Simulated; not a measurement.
# NiS: magnetic order against temperature

NiS (space group P6₃mc, No. 186); a = 3.446 Å and c = 5.405 Å. Classical Heisenberg spins (512 of them), simulated by Monte Carlo with exchange couplings computed with PBEsol with a Hubbard term (U − J = 6.0 eV on Ni, a chosen value on which the result depends).

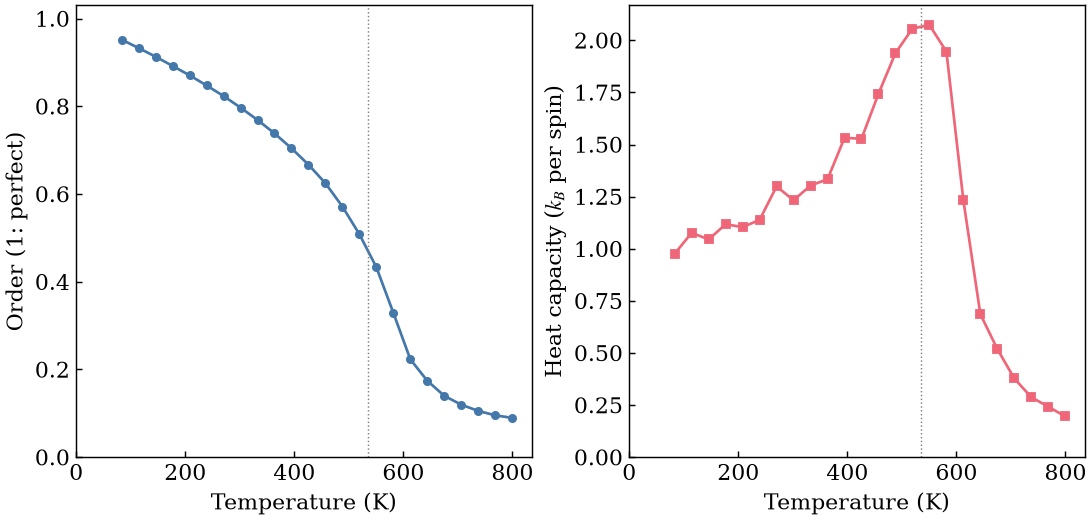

The heat capacity peaks near 536 K, where the antiferromagnetic order breaks down. Mean-field theory with the same couplings puts the transition at 692 K, about 30 % higher, because it leaves out the fluctuations of neighbouring spins. Couplings and temperature belong to the order that was computed; the real material may order differently. Above the peak a little order remains because the simulated piece of crystal is finite, and the scatter of the points is statistical. Towards low temperature the heat capacity tends to one k_B per spin, not to zero: the spins are classical vectors.

The run (SCF, exchange couplings and bands, from a saved state, PBEsol+U, spin-polarised, NiS, 4 atoms, k-mesh 10×10×6, cutoff 420 eV) took 7.3 min on 4 threads of Intel Xeon Platinum 8375C at 2.90GHz (Ice Lake), shared host. The earlier runs whose files it reads are not counted.
